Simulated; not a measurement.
# Atoms in P

P (space group Pmna, No. 53), a = 3.270 Å, b = 34.879 Å and c = 4.366 Å. This is the relaxed structure, by LDA.

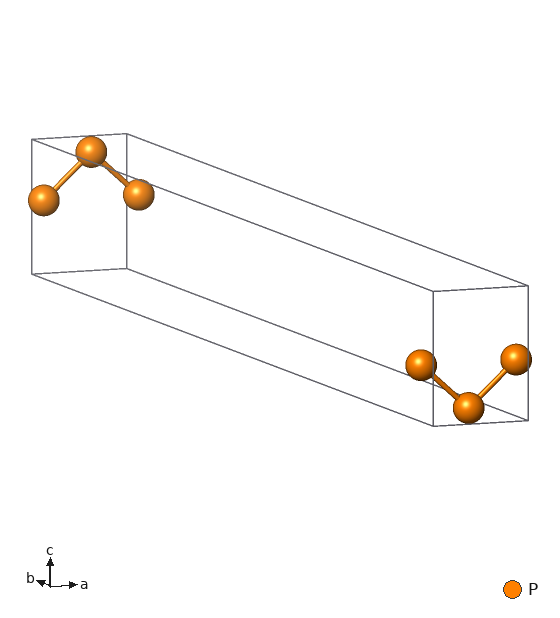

An atom on a face belongs half to this cell, one on an edge a quarter and one at a corner an eighth, since the neighbouring cells share it. That gives:

| element | place | drawn | share of each | atoms |
| --- | --- | --- | --- | --- |
| P | on a face | 4 | 1/2 | 2 |
| P | inside | 2 | 1 | 2 |

So the cell holds 4 P.

Its volume is 498.06 Å³ and the atoms in it weigh 123.90 u, so the density is 123.90 × 1.6605 / 498.06 = 0.41 g/cm³.

Whether P takes this structure at room conditions isn't tested here.

The underlying crystal structure is not the ambient form of P, or its cell was measured under non-ambient conditions.

Cost of the run (cell relaxation, LDA, P, 4 atoms, k-mesh 12×1×8, cutoff 420 eV): 8.7 s of wall time on 2 threads of Intel Xeon 6975P-C (Granite Rapids), shared host.
